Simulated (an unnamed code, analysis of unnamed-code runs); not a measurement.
# V_Mg under the (010) surface of MgH2: energy against depth

How does the energy of V_Mg change with depth under the (010) face of MgH2? Model: a cell of 96 host atoms with 1 Mg taken out, a symmetric slab with vacuum.

Calculated with the unnamed code; plane-wave PAW DFT, PBEsol and LDA; a slab with vacuum, neutral defects.

## 1. The starting structure

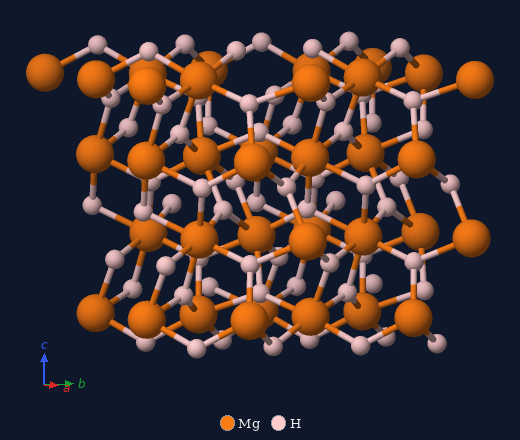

The cell as given, from the side, with the c axis up (magnesium orange, hydrogen pink). Bonds to atoms that aren't drawn are left out. Some periodic images of atoms are drawn too.

The cell holds 95 atoms: 31 Mg and 64 H. Cell: a = 8.958 Å, b = 10.785 Å, c = 22.000 Å, α = 90.0°, β = 90.0°, γ = 90.0°. It derives from MgH2 (space group Pbcn), repeated 2×2×1. Vacuum lies along c. Nearest the centre at fractional (0.524, 0.337, 0.666): H67 at 1.84 Å, H69 at 1.88 Å, H65 at 1.90 Å, H16 at 2.01 Å, H22 at 2.07 Å, Mg7 at 3.05 Å, H95 at 3.08 Å, H64 at 3.18 Å.

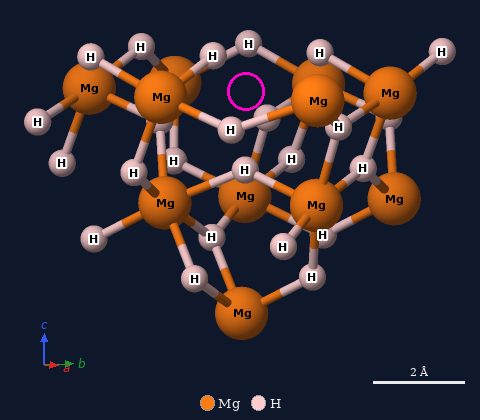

The atoms within 5 Å of the centre. A ring marks the centre wherever it is empty.

The cell's shortest repeat is 9.0 Å.

## 2. The clean slab

The slab is cut stoichiometric, symmetric and without a dipole, at the in-plane lattice of the database's bulk structure, and all its atoms relax. Miller indices refer to pymatgen's conventional standard cell, whose axes can be ordered otherwise than in the space-group symbol.

File slab/input.yaml:

```yaml
crystal:
  lattice:
    - [4.479072, 0.0, 0.0]
    - [0.0, 5.392622, 0.0]
    - [0.0, 0.0, 22.0]
  atoms:
    - { symbol: Mg, position: [0.5, 0.8315276, 0.3331078] }
    - { symbol: Mg, position: [1.0, 0.6684724, 0.4443693] }
    - { symbol: Mg, position: [0.5, 0.1684724, 0.4443693] }
    - { symbol: Mg, position: [1.0, 0.3315276, 0.3331078] }
    - { symbol: Mg, position: [0.5, 0.8315276, 0.5556307] }
    - { symbol: Mg, position: [1.0, 0.6684724, 0.6668922] }
    - { symbol: Mg, position: [0.5, 0.1684724, 0.6668922] }
    - { symbol: Mg, position: [1.0, 0.3315276, 0.5556307] }
    - { symbol: H, position: [0.7276925, 0.8910687, 0.4065821] }
    - { symbol: H, position: [0.2276925, 0.6089313, 0.370895] }
    - { symbol: H, position: [0.7723075, 0.6089313, 0.2953207] }
    - { symbol: H, position: [0.2723075, 0.8910687, 0.4821564] }
    - { symbol: H, position: [0.7276925, 0.1089313, 0.2953207] }
    - { symbol: H, position: [0.2276925, 0.3910687, 0.4821564] }
    - { symbol: H, position: [0.7723075, 0.3910687, 0.4065821] }
    - { symbol: H, position: [0.2723075, 0.1089313, 0.370895] }
    - { symbol: H, position: [0.7276925, 0.8910687, 0.629105] }
    - { symbol: H, position: [0.2276925, 0.6089313, 0.5934179] }
    - { symbol: H, position: [0.7723075, 0.6089313, 0.5178436] }
    - { symbol: H, position: [0.2723075, 0.8910687, 0.7046793] }
    - { symbol: H, position: [0.7276925, 0.1089313, 0.5178436] }
    - { symbol: H, position: [0.2276925, 0.3910687, 0.7046793] }
    - { symbol: H, position: [0.7723075, 0.3910687, 0.629105] }
    - { symbol: H, position: [0.2723075, 0.1089313, 0.5934179] }
basis:
  ecutwfc: 420
  xc_grid: 2
hamiltonian:
  xc: pbesol
kpoints:
  mp_grid: { grid: [2, 2, 1] }
scf:
  occupations: { method: fermi_dirac, width: 0.01 }
  max_iter: 100
relax:
  f_tol: 0.01
  max_steps: 100
  random_displacement: { amplitude: 0.03, seed: 8586 }
output:
  forces: true
  eigenvalues: true
```

Started as:

```bash
$ dft run input.yaml --threads 8 --pin off --max-ram 18841MiB --backend cpu --events-out ev --progress --plain --runs-dir out
```

Numbers of over 12 decimals in the logs are rounded to 6 here.

The log of the run:

```text
[... repeated set-up lines and file paths are left out, and long positions are rounded to six places ...]
The last accepted step is kept in <dir> (removed where the run ends without a failure and the disk answers)
Engine: dft, aarch64-unknown-linux-gnu
Pseudopotentials: kind: paw
Pseudopotential: Mg, paw, valence charge 10, recommended cutoff 420 eV (normal), Mg.paw
Pseudopotential: H, paw, valence charge 1, recommended cutoff 420 eV (normal), H.paw
Functional definition: PBEsol
  exchange = pbesol_x
  correlation = pbesol_c
Crystal: 24 atoms, lattice volume = 531.387 Å³
Basis set: ecut = 420 eV, 10413 PW (Γ), exchange–correlation on 60×80×300 points (8 copies of the dense FFT grid, shifted against one another)
Bands: 72, of which v1, the nominal top of the filled ones, is band 48 counted from 1 (47 counted from 0)
Symmetry: 1 space group operations
k-points: 4
Non-local potential: Mg, projectors of the file, l = 0: 3, l = 1: 2, l = 2: 1
Non-local potential: H, projectors of the file, l = 0: 2, l = 1: 1
PAW form: soft (Blöchl's): semilocal exchange-correlation on the pseudo side does not see the compensation charge
PAW frozen core: Mg, regenerated for the run's functional, and the local potential with it (the file was generated under x = pbe(κ = 0.804, μ = 0.219515), c = pbe(β = 0.066725))
PAW one-centre angular grid: Mg, 110 points (default); XC on 64 Gauss nodes
PAW one-centre angular grid: H, 110 points (default); XC on 64 Gauss nodes
Initial density: superposition of atomic densities (neutral atoms: chi_scale 0, normalization atom), corrected by the library's trained network
Initial wavefunctions: pseudopotential atomic-orbital guess
Functional: x = pbesol(κ = 0.804, μ = 0.123457), c = pbesol(β = 0.046)
SCF iter   1: F=—  HF=-15548.311946 eV  |F-HF|=—  |Δ(HF+E_count)|=         —  Δρ=4.08e-3  dr2=6.45e-2  ethr=1.77e-3  ⟨swp⟩=7.2  Hψ=1341  notcnv=0  defer=26
preconditioner: auto → Resta (q_TF=auto, 2.051 Å⁻¹)  ε∞=2.1  [insulator: Δε(μ)=2.013 eV  Ē_g=8.774 eV  σ=0.010 eV  W_gap=1.00  n_scr=86 (ndim 8)  ℏωp=9.1 eV  f_vac=0.495  D(μ)=0.00/eV (n_scr^D=0)  ε∞_Penn≈2.1  vacuum switching on, ρ_ref=5.6e-3 e/Å³]
SCF iter   2: F=—  HF=-15548.296451 eV  |F-HF|=—  |Δ(HF+E_count)|=   1.55e-2  Δρ=1.80e-3  dr2=1.34e-2  ethr=6.72e-5  ⟨swp⟩=2.2  Hψ=399  notcnv=0  defer=75
SCF iter   3: F=—  HF=-15548.294429 eV  |F-HF|=—  |Δ(HF+E_count)|=   2.02e-3  Δρ=1.60e-4  dr2=3.77e-4  ethr=1.40e-5  ⟨swp⟩=2.2  Hψ=301  notcnv=0  defer=75
SCF iter   4: F=—  HF=-15548.294479 eV  |F-HF|=—  |Δ(HF+E_count)|=   4.98e-5  Δρ=7.72e-5  dr2=3.40e-5  ethr=3.93e-7  ⟨swp⟩=2.0  Hψ=308  notcnv=0  defer=75
iter 5 did not close the SCF: its close was put off for the readings that it lacked (scf_convergence_deferred on its scf_iter line)
[...]
Internal energy: -15548.896847 eV  (E = F + TS)
E sigma→0 (E₀):  -15548.896847 eV
Fermi energy:    -0.320966 eV
--- Per-component energies (eV) ---
  E_band       = -3402.373420
  E_kinetic    = 823.695080
  E_local      = -53693.005507  (includes V_loc(G=0)·N_el)
  E_nonlocal   = 789.012075
  E_hartree    = 24690.653066
  E_xc         = -370.997901
  E_vxc        = -481.994891  (∫ρ·V_xc dr)
  E_paw        = -2256.030522  (= ΣΔE_a)
  E_vpaw       = -221.371731  (= ΣTr[D̂ρ^β])
  E_aug_tail   = -0.019552  (compensation charges beyond the density's cutoff)
  E_ewald      = 14467.325516
  E_core_change = 0.470898  (= ΣΔE_core)
  E_smearing   = -0.000000  (= −TS)
  E_closure    = -0.000000  (closes the sum)
  Σ components = -15548.896847   (vs F -15548.896847, Δ=0.00e0)
--- Forces (eV/Å), atoms counted from 1 ---
  atom   1  Mg     0.00082919     0.00117748    -0.00180918
  atom   2  Mg     0.00031091    -0.00010320    -0.00038116
  atom   3  Mg    -0.00030852    -0.00020856    -0.00060637
  atom   4  Mg    -0.00074120     0.00089752    -0.00183557
  atom   5  Mg     0.00017479    -0.00016257     0.00065530
  atom   6  Mg     0.00078162    -0.00100286     0.00179575
  atom   7  Mg    -0.00103218    -0.00084382     0.00202242
  atom   8  Mg    -0.00015112     0.00029697     0.00074249
[...]
atom  21  H      0.00010145     0.00019592     0.00022748
  atom  22  H      0.00114918     0.00062487    -0.00073648
  atom  23  H     -0.00009565     0.00099227    -0.00162732
  atom  24  H     -0.00108446     0.00097383    -0.00031246
  max |Σ_I F_I| component: 1.04e-6 eV/Å
--- Band table (eV) ---
  k-point 0: bands = ["-75.7558", "-75.7557", "-75.7549", "-75.7548", [... 64 left out ...] "6.0471", "6.4271", "6.5134", "6.7738"]
  k-point 1: bands = ["-75.7554", "-75.7553", "-75.7553", "-75.7551", [... 64 left out ...] "5.9430", "5.9431", "6.1309", "6.1309"]
  [... further k-points left out ...]
--- Relaxed structure (8 steps of the walk, 7 accepted, 0 SCFs on fresh bases) ---
  F+E_penalty+E_count = -15548.89684681 eV   max|allowed force component| = 2.022e-3 eV/Å
  atoms:
    - { symbol: Mg, position: [0.547246, 0.826920, 0.333266] }
    - { symbol: Mg, position: [1.009281, 0.665167, 0.443827] }
    - { symbol: Mg, position: [0.493119, 0.165167, 0.443828] }
    - { symbol: Mg, position: [0.955153, 0.326924, 0.333267] }
    - { symbol: Mg, position: [0.509276, 0.835170, 0.555804] }
    - { symbol: Mg, position: [1.047238, 0.673414, 0.666367] }
    - { symbol: Mg, position: [0.455159, 0.173414, 0.666364] }
    - { symbol: Mg, position: [0.993107, 0.335167, 0.555803] }
    - { symbol: H, position: [0.728701, 0.887799, 0.410012] }
    - { symbol: H, position: [0.199414, 0.628272, 0.363673] }
    - { symbol: H, position: [0.698352, 0.552216, 0.294098] }
    - { symbol: H, position: [0.273631, 0.891453, 0.481672] }
    - { symbol: H, position: [0.804050, 0.052219, 0.294098] }
    - { symbol: H, position: [0.228780, 0.391456, 0.481673] }
    - { symbol: H, position: [0.773703, 0.387795, 0.410014] }
    - { symbol: H, position: [0.302992, 0.128270, 0.363672] }
[...]
- { symbol: H, position: [0.728785, 0.108865, 0.517959] }
    - { symbol: H, position: [0.304044, 0.448127, 0.705534] }
    - { symbol: H, position: [0.802996, 0.372071, 0.635961] }
    - { symbol: H, position: [0.273712, 0.112553, 0.589616] }
[key lines of the parts left out:]
SCF converged after 5 iterations
Free energy (F): -15548.896847 eV
```

The job ended after 11 s (8 threads of Arm Neoverse V1, shared host; peak memory 0.92 GiB).

The steps of the relaxation:

```
step  energy less that of the first step (eV)  largest force component (eV/Å)
   1                                   0.0000                          1.1827
   2                                  -0.4567                          0.2210
   3                                  -0.5519                          0.0789
   4                                  -0.5983                          0.0300
   5                                  -0.6021                          0.0090
   6                                  -0.6021                          0.0090
   7                                  -0.6021                          0.0148
   8                                  -0.6023                          0.0020
```

Relaxation step 7 was tried and not accepted.

The atoms that moved most (Å, from the sites as typed, ahead of the random displacement, the mean shift of all atoms taken out):

```
atom      dx      dy      dz  length
 H20  -0.337   0.307   0.023   0.456
 H22   0.337   0.307   0.023   0.456
 H13   0.337  -0.307  -0.023   0.456
 H11  -0.337  -0.307  -0.023   0.456
 H17  -0.132  -0.104   0.155   0.228
 H23   0.132  -0.103   0.155   0.228
 H16   0.132   0.103  -0.155   0.228
 H10  -0.132   0.103  -0.155   0.228
```

Final coordinates:

```xyz
24
Lattice="4.4791 0.0000 0.0000 0.0000 5.3926 0.0000 0.0000 0.0000 22.0000" Properties=species:S:1:pos:R:3
Mg    2.4512    4.4593    7.3319
Mg    4.5206    3.5870    9.7642
Mg    2.2087    0.8907    9.7642
Mg    4.2782    1.7630    7.3319
Mg    2.2811    4.5038   12.2277
Mg    4.6907    3.6315   14.6601
Mg    2.0387    0.9352   14.6600
Mg    4.4482    1.8074   12.2277
H     3.2639    4.7876    9.0203
H     0.8932    3.3880    8.0008
H     3.1280    2.9779    6.4702
H     1.2256    4.8073   10.5968
H     3.6014    0.2816    6.4702
H     1.0247    2.1110   10.5968
H     3.4655    2.0912    9.0203
H     1.3571    0.6917    8.0008
H     3.1325    4.7026   13.9912
H     1.0242    3.3032   12.9716
H     3.4650    3.2834   11.3951
H     0.8883    5.1129   15.5217
H     3.2643    0.5871   11.3951
H     1.3618    2.4166   15.5217
H     3.5967    2.0064   13.9911
H     1.2260    0.6070   12.9715
```

With the common shift taken out, atoms move by up to 0.46 Å from the bulk-cut sites, and by up to 0.15 Å along the normal.

On a dense mesh the slab's energy differs by 10 meV an atom, so the sampling is kept; the layers are compared at one sampling, where most of this error should cancel, which was not tested.

## 3. Does the supercell reconstruct?

The clean supercell is relaxed from displaced atoms, since a reconstruction that only the larger cell allows would otherwise be counted to the defect.

File pristine.relax/input.yaml:

```yaml
crystal:
  lattice:
    - [8.958144, 0.0, 0.0]
    - [0.0, 10.785244, 0.0]
    - [0.0, 0.0, 22.0]
  atoms:
    - { symbol: Mg, position: [0.27362323, 0.41345996, 0.33326618] }
    - { symbol: Mg, position: [0.50464072, 0.33258344, 0.44382713] }
    - { symbol: Mg, position: [0.24655932, 0.08258374, 0.44382821] }
    - { symbol: Mg, position: [0.47757664, 0.16346178, 0.33326686] }
[... 86 atom lines left out ...]
    - { symbol: H, position: [0.88680285, 0.80443419, 0.5179582] }
    - { symbol: H, position: [0.59916339, 0.97406551, 0.70553173] }
    - { symbol: H, position: [0.86439268, 0.5544324, 0.51795933] }
    - { symbol: H, position: [0.65202184, 0.7240633, 0.70553404] }
    - { symbol: H, position: [0.9014981, 0.68603566, 0.63596085] }
    - { symbol: H, position: [0.636856, 0.55627658, 0.58961587] }
basis:
  ecutwfc: 420
  xc_grid: 2
hamiltonian:
  xc: pbesol
kpoints:
  mp_grid: { grid: [1, 1, 1] }
scf:
  occupations: { method: fermi_dirac, width: 0.01 }
  max_iter: 80
output:
  forces: true
relax:
  f_tol: 0.015
  max_steps: 80
  random_displacement: { amplitude: 0.05, seed: 8595 }
```

The log of the run:

```text
[...]
Crystal: 96 atoms, lattice volume = 2125.547 Å³
Basis set: ecut = 420 eV, 41501 PW (Γ), exchange–correlation on 120×150×300 points (8 copies of the dense FFT grid, shifted against one another)
Bands: 288, of which v1, the nominal top of the filled ones, is band 192 counted from 1 (191 counted from 0)
Symmetry: 1 space group operations
k-points: 1
[...]
SCF iter   1: F=—  HF=-62195.059231 eV  |F-HF|=—  |Δ(HF+E_count)|=         —  Δρ=4.21e-3  dr2=2.86e-1  ethr=1.77e-3  ⟨swp⟩=8.0  Hψ=1318  notcnv=0  defer=54
[...]
SCF iter   6: F=-62194.974786 eV  HF=-62194.974785 eV  |F-HF|=2.83e-7  |Δ(HF+E_count)|=   1.22e-6  Δρ=2.00e-6  dr2=1.91e-7  ethr=7.27e-10  ⟨swp⟩=2.0  Hψ=743  notcnv=0
SCF 1 converged in 6 iterations: F = -62194.974786 eV  dr2 = 1.91e-7
[...]
- { symbol: Mg, position: [0.227544, 0.086904, 0.666385] }
    - { symbol: Mg, position: [0.496805, 0.167738, 0.555791] }
    - { symbol: H, position: [0.364575, 0.443770, 0.409965] }
    - { symbol: H, position: [0.099933, 0.314000, 0.363590] }
    - { symbol: H, position: [0.349392, 0.275946, 0.294084] }
    - { symbol: H, position: [0.137049, 0.445659, 0.481571] }
    - { symbol: H, position: [0.402232, 0.025925, 0.294135] }
    - { symbol: H, position: [0.114727, 0.195806, 0.481694] }
    - { symbol: H, position: [0.387329, 0.193620, 0.410057] }
    - { symbol: H, position: [0.151736, 0.064051, 0.363799] }
[...]
- { symbol: Mg, position: [0.754806, 0.917760, 0.555824] }
    - { symbol: Mg, position: [1.023966, 0.836880, 0.666412] }
    - { symbol: Mg, position: [0.727387, 0.586964, 0.666407] }
    - { symbol: Mg, position: [0.996605, 0.667689, 0.555894] }
[...]
- { symbol: H, position: [0.864559, 0.554509, 0.518004] }
    - { symbol: H, position: [0.651797, 0.724361, 0.705548] }
    - { symbol: H, position: [0.901553, 0.686317, 0.636073] }
    - { symbol: H, position: [0.636980, 0.556476, 0.589588] }
[key lines of the parts left out:]
SCF converged after 6 iterations
Free energy (F): -62195.587333 eV
Fermi energy:    -0.320857 eV
```

It took 20 s on 8 threads; peak memory 2 GiB.

Atoms end at most 0.01 Å from the small cell's positions, so the small cell's structure is at least a local minimum.

(Continued in part 2 of 3.)

[Logs are printed without paths, hosts, clocks, repeated set-up lines and the standing remarks that a program may print on its own settings, such as how far it seeks lower states.]

[Hosts, paths, dates, database ids (printed as entryN), source tags and the programs' standing remarks are cut or masked in the printed files.]

[Maps of the electrostatic potential energy from the unnamed code leave out the sawtooth potential of an applied field or a dipole correction, so their vacuum need not be flat.]
